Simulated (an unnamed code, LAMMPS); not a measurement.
**What do other settings change for amorphous 47In2O3-53ZnO (mol %) (65 atoms)?**

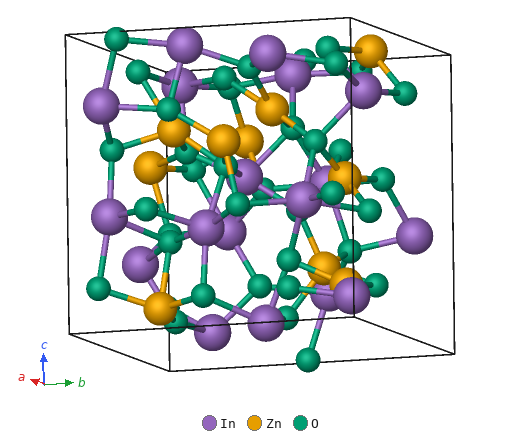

The cell (indium purple, zinc orange, oxygen teal). Some periodic images of atoms are drawn too.

Density of this cell: 6.29 g/cm³. The cell holds 65 atoms: 18 In, 10 Zn and 37 O. Its edges and angles: a = 9.564 Å, b = 9.564 Å, c = 9.564 Å, α = 90.0°, β = 90.0°, γ = 90.0°. 65 atoms (18 Sc, 10 Zn, 37 O) placed at random at 4.13 g/cm³, melted at 5000 K for 10 ps at fixed volume with the Morse and Coulomb pair potential with partial charges (Pedone, Malavasi, Menziani, Cormack and Segre, J. Phys. Chem. B 110, 11780 (2006)). Quenched from 5000 K to 300 K at 1000 K/ps and fixed volume, held 10 ps at zero pressure, then minimised at fixed cell. Then Sc was replaced by In and the cell scaled by 1.027 (the potential has no terms for the new elements, so the cell is a start for a DFT relaxation).

Geometry: as built.

Reference run: Kohn-Sham DFT, PBE, PAW (set soft_2), plane waves (unnamed code), cutoff 420 eV, Γ point, fermi-dirac smearing of 0.025 eV.

* r.m.s. force component: 0.3016 eV/Å
* pressure: 0.775 GPa
* gap (highest filled to lowest empty level): 0.1629 eV
* SCF cycles: 12
* time: 13 s on 4 threads of Intel Xeon Platinum 8375C at 2.90GHz (Ice Lake), shared host

**Question.** The same geometry is run again with each of these changes. How far do the results move, and how long does each run take?
- functional HSE06
- functional r2SCAN (500 eV)
- functional LDA
- functional PBE0
- functional PBEsol
- functional B3LYP
- scf.algorithm = "density_mixing"

Each row is set against the plane-wave reference (Kohn-Sham DFT, PBE, PAW (set soft_2), plane waves; r.m.s. force component 0.302 eV/Å). Energies are set beside the reference only for runs with its functional, potentials and electron count. Times are for 4 threads of Intel Xeon Platinum 8375C at 2.90GHz (Ice Lake), shared host. The reference's time includes grids, which some other runs skip.

```tsv
run	Δ force, r.m.s. (meV/Å)	share of r.m.s. force (%)	Δ energy (meV/atom)	Δ pressure (GPa)	Δ gap (eV)	cycles	time	host memory (GiB)
reference	-	-	-	-	-	12	13 s	1.4
functional HSE06	114	37.9	-	-6.22	1.32	25	2.7 min	3.0
functional r2SCAN (500 eV)	70.0	23.2	-	-5.93	0.298	11	24 s	2.6
functional LDA	118	39.0	-	-10.2	-0.0367	16	9.4 s	1.3
functional PBE0	114	37.8	-	-6.38	2.05	33	3 min	3.0
functional PBEsol	58.9	19.5	-	-5.49	-0.0255	15	9.2 s	1.4
functional B3LYP	81.9	27.2	-	-1.79	1.64	25	2.4 min	3.0
scf.algorithm = "density_mixing"	0.001	2.0e-4	0	0	0	12	8.8 s	1.4
```

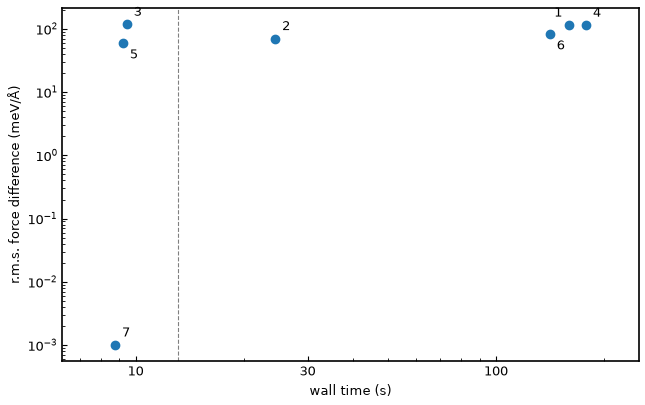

Force difference from the reference against wall time; the dashed line marks the reference's time. Points: 1 functional HSE06; 2 functional r2SCAN (500 eV); 3 functional LDA; 4 functional PBE0; 5 functional PBEsol; 6 functional B3LYP; 7 scf.algorithm = "density_mixing".

Scf.algorithm = "density_mixing" had no effect here: forces stay within 0.002 meV/Å and the energy within 0.002 meV/atom. Among the changes of functional, dispersion, potentials or spin set against this reference, functional LDA moves the forces most, by 118 meV/Å r.m.s. (39 %). 

[Logs are printed without paths, hosts, clocks, repeated set-up lines and the standing remarks that a program may print on its own settings, such as how far it seeks lower states.]

[Hosts, paths, dates, database ids (printed as entryN), source tags and the programs' standing remarks are cut or masked in the printed files.]
